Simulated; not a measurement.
**Run report: WSi2, single-point calculation**

System: WSi2 (Immm, 6 atoms in the cell).
Method: DFT, PBEsol, plane waves, PAW, no spin polarisation.

The structure derives from an entry of the Crystallography Open Database.

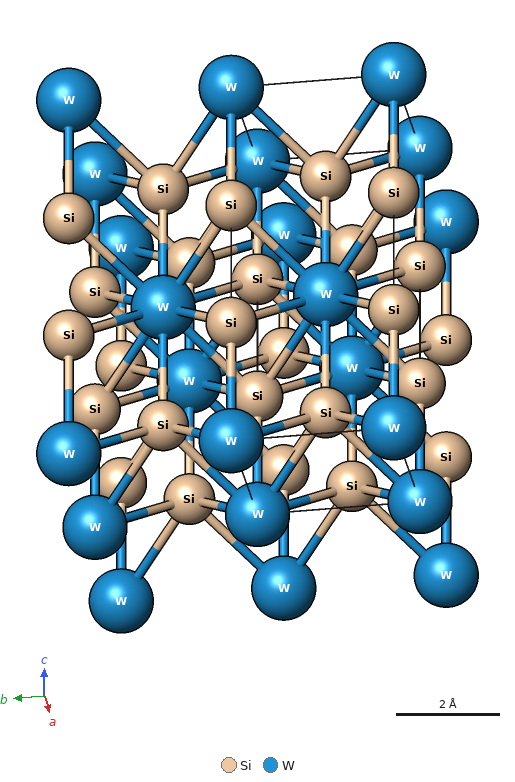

*The structure as given in the input (ball-and-stick view of the cell of the calculation, repeated 2 × 2 × 1, seen at an oblique angle).*

**Input**
```yaml
crystal:
  lattice:
    - [3.1064245753, 0.0, 0.0]
    - [0.0, 3.2290075226, 0.0]
    - [0.0, 0.0, 7.8500428629]
  atoms:
    - { symbol: Si, position: [0.0, 0.0, 0.3342265515] }
    - { symbol: Si, position: [0.5, 0.5, 0.1657734485] }
    - { symbol: Si, position: [0.5, 0.5, 0.8342265515] }
    - { symbol: Si, position: [0.0, 0.0, 0.6657734485] }
    - { symbol: W, position: [0.0, 0.0, 0.0] }
    - { symbol: W, position: [0.5, 0.5, 0.5] }
basis:
  ecutwfc: 420
kpoints:
  mp_grid: { grid: [10, 10, 5] }
hamiltonian:
  xc: pbesol
scf:
  occupations: { method: gaussian, width: 0.1 }
output:
  forces: true
  eigenvalues: true
  stress: true
```

Machine: 1 thread of Intel Xeon (Granite Rapids), 32 GiB of memory available, shared host.

Launch command:
```bash
dft run input.yaml --threads 1 --pin off --max-ram 2560MiB --backend cpu --events-out ev --progress --plain --runs-dir out
```

**What the program printed**
```
Engine: dft, x86_64-unknown-linux-gnu
Pseudopotentials: kind: paw
Pseudopotential: Si, paw, valence charge 4, recommended cutoff 420 eV (normal), Si.paw
Pseudopotential: W, paw, valence charge 14, recommended cutoff 420 eV (normal), W.paw
Functional definition: PBEsol
  exchange = pbesol_x
  correlation = pbesol_c
Crystal: 6 atoms, lattice volume = 78.741 Å³
Basis set: ecut = 420 eV, 1535 PW (Γ), exchange–correlation on 48×48×108 points (8 copies of the dense FFT grid, shifted against one another)
Bands: 28, of which v1, the nominal top of the filled ones, is band 22 counted from 1 (21 counted from 0)
Symmetry: 16 space group operations
Space group: Immm (ITA 71), of the structure as read, at distance tolerance 4.3e-5 Å
k-points: 108 of 500
Non-local potential: Si, projectors of the file, l = 0: 2, l = 1: 2, l = 2: 2
Non-local potential: W, projectors of the file, l = 0: 3, l = 1: 2, l = 2: 2, l = 3: 1
PAW form: soft (Blöchl's): semilocal exchange-correlation on the pseudo side does not see the compensation charge
PAW frozen core: Si, regenerated for the run's functional, and the local potential with it (the file was generated under x = pbe(κ = 0.804, μ = 0.2195149727645171), c = pbe(β = 0.06672455060314922))
PAW frozen core: W, regenerated for the run's functional, and the local potential with it (the file was generated under x = pbe(κ = 0.804, μ = 0.2195149727645171), c = pbe(β = 0.06672455060314922))
PAW one-centre angular grid: Si, 110 points (default); XC on 64 Gauss nodes
PAW one-centre angular grid: W, 590 points (default); XC on 64 Gauss nodes
Initial density: superposition of atomic densities (neutral atoms: chi_scale 0, normalization atom), corrected by the library's trained network
Initial wavefunctions: pseudopotential atomic-orbital guess
Functional: x = pbesol(κ = 0.804, μ = 0.12345679012345678), c = pbesol(β = 0.046)
SCF iter   1: F=—  HF=-23001.702940 eV  |F-HF|=—  |Δ(HF+E_count)|=         —  Δρ=4.76e-3  dr2=1.39e-2  ethr=1.77e-3  ⟨swp⟩=6.5  Hψ=14909  notcnv=0
preconditioner: auto → Kerker (q_TF=auto, 2.476 Å⁻¹)  [metal: Δε(μ)=0.037 eV  Ē_g=7.760 eV  σ=0.100 eV  W_gap=0.20  n_scr=18 (ndim 8)  ℏωp=22.1 eV  f_vac=0.000  D(μ)=0.47/eV (n_scr^D=2)]
SCF iter   2: F=—  HF=-23001.700389 eV  |F-HF|=—  |Δ(HF+E_count)|=   2.55e-3  Δρ=2.43e-3  dr2=2.42e-3  ethr=3.17e-5  ⟨swp⟩=1.8  Hψ=4598  notcnv=0  defer=2
SCF iter   3: F=—  HF=-23001.700105 eV  |F-HF|=—  |Δ(HF+E_count)|=   2.84e-4  Δρ=6.38e-4  dr2=2.09e-4  ethr=5.50e-6  ⟨swp⟩=2.5  Hψ=4152  notcnv=0  defer=2
SCF iter   4: F=—  HF=-23001.700064 eV  |F-HF|=—  |Δ(HF+E_count)|=   4.07e-5  Δρ=7.07e-5  dr2=3.83e-6  ethr=4.75e-7  ⟨swp⟩=2.1  Hψ=4183  notcnv=0  defer=2
SCF iter   5: F=—  HF=-23001.700059 eV  |F-HF|=—  |Δ(HF+E_count)|=   5.21e-6  Δρ=1.11e-5  dr2=7.32e-8  ethr=8.70e-9  ⟨swp⟩=2.0  Hψ=4326  notcnv=0  defer=2
SCF iter   6: F=-23001.700059 eV  HF=-23001.700059 eV  |F-HF|=1.46e-9  |Δ(HF+E_count)|=   9.67e-9  Δρ=1.53e-6  dr2=2.28e-9  ethr=1.66e-10  ⟨swp⟩=6.3  Hψ=12812  notcnv=0
SCF 1 converged in 6 iterations: F = -23001.700059 eV  dr2 = 2.28e-9
  greatest PAW one-centre occupation: 1.000 electrons in one spin orbital (limit 2), on the W atom at site 5 (counted from 0), in its partial waves of l = 0
SCF converged after 6 iterations
Free energy (F): -23001.700059 eV
Harris-Foulkes:  -23001.700059 eV  (|F-HF|=1.46e-9)
Internal energy: -23001.697650 eV  (E = F + TS)
E sigma→0 (E₀):  -23001.698854 eV
Entropy (-TS):   -0.002409 eV (-0.401 meV/atom)
Fermi energy:    17.213718 eV
--- Per-component energies (eV) ---
  E_band       = -143.505805
  E_kinetic    = 1088.447145
  E_local      = -1869.467910  (includes V_loc(G=0)·N_el)
  E_nonlocal   = 107.737653
  E_hartree    = 738.052593
  E_xc         = -761.123680
  E_vxc        = -680.340702  (∫ρ·V_xc dr)
  E_paw        = -18868.956763  (= ΣΔE_a)
  E_vpaw       = -265.989048  (= ΣTr[D̂ρ^β])
  E_aug_tail   = -0.000128  (compensation charges beyond the density's cutoff)
  E_ewald      = -3436.956386
  E_core_change = 0.569827  (= ΣΔE_core)
  E_smearing   = -0.002409  (= −TS)
  E_closure    = 0.000000  (closes the sum)
  Σ components = -23001.700059   (vs F -23001.700059, Δ=0.00e0)
--- Forces (eV/Å), atoms counted from 1 ---
  atom   1  Si     0.00000000     0.00000000    -0.00057565
  atom   2  Si    -0.00000000     0.00000000     0.00057565
  atom   3  Si     0.00000000     0.00000000    -0.00057565
  atom   4  Si    -0.00000000     0.00000000     0.00057565
  atom   5  W      0.00000000    -0.00000000    -0.00000000
  atom   6  W      0.00000000    -0.00000000    -0.00000000
  max |Σ_I F_I| component: 2.08e-17 eV/Å
--- Stress (GPa, compression-positive) ---
       12.111336      -0.000000       0.000000
       -0.000000       0.290337       0.000000
        0.000000       0.000000      -0.082853
  P = ⅓ Tr σ = 4.1063 GPa (41.063 kbar)
--- Band table (eV; the first three rows and the last of 108) ---
  k-point 0: bands = ["-56.5277", "-56.5275", "-20.8870", "-20.8684", "-20.8560", "-20.8547", "-20.7417", "-20.7406", "2.8565", "5.0997", "5.9702", "10.0887", "13.1344", "13.2388", "13.6500", "13.9277", "14.5050", "14.7256", "15.9867", "16.3483", "16.9096", "16.9311", "17.9231", "18.0939", "19.6223", "20.1048", "20.5478", "20.8720"]
  k-point 1: bands = ["-56.5277", "-56.5275", "-20.8853", "-20.8702", "-20.8559", "-20.8548", "-20.7416", "-20.7407", "2.9709", "4.5456", "6.6350", "9.6452", "13.1777", "13.5931", "13.6387", "14.0222", "14.5685", "14.8185", "15.3777", "16.1625", "17.0703", "17.7918", "17.9388", "18.0769", "19.2985", "19.7497", "20.2258", "20.3937"]
  k-point 2: bands = ["-56.5276", "-56.5276", "-20.8806", "-20.8749", "-20.8555", "-20.8551", "-20.7413", "-20.7410", "3.3080", "3.8483", "7.6579", "8.7106", "13.2960", "13.4538", "14.3029", "14.3148", "14.6238", "14.7609", "15.0950", "15.5474", "17.9804", "18.0112", "18.0331", "18.7336", "18.7943", "18.9521", "19.0962", "19.6777"]
  k-point 107: bands = ["-56.5083", "-56.5083", "-21.0271", "-21.0271", "-21.0155", "-21.0155", "-20.8192", "-20.8192", "7.6516", "7.6516", "10.2513", "10.2513", "10.5583", "10.5583", "10.5733", "10.5733", "13.9014", "13.9014", "14.3670", "14.3670", "14.9371", "14.9371", "17.4361", "17.4361", "20.1398", "20.1398", "21.1085", "21.1085"]
```

**Summary**

```json
{"quantity": "outcome", "value": "converged"}
{"quantity": "space group (tolerance 0.01 Å)", "value": "Immm (71)"}
{"quantity": "electrons treated", "value": "44"}
{"quantity": "free energy", "value": "−23001.7001 eV"}
{"quantity": "Fermi energy", "value": "17.214 eV"}
{"quantity": "gap on the k-point mesh", "value": "none (metallic)"}
{"quantity": "pressure", "value": "4.11 GPa"}
{"quantity": "largest force (length of the vector)", "value": "0.001 eV/Å"}
{"quantity": "wall time", "value": "5.6 s"}
{"quantity": "peak memory", "value": "0.51 GiB"}
```

**Remarks**

Settings chosen away from the usual ones: kpoints.mp_grid.grid set to [10, 10, 5] (from [12, 12, 6]). These settings are looser than, or depart from, a standard set-up, so the numbers are not reference values for this system. Spin–orbit coupling is left out, which matters for W.
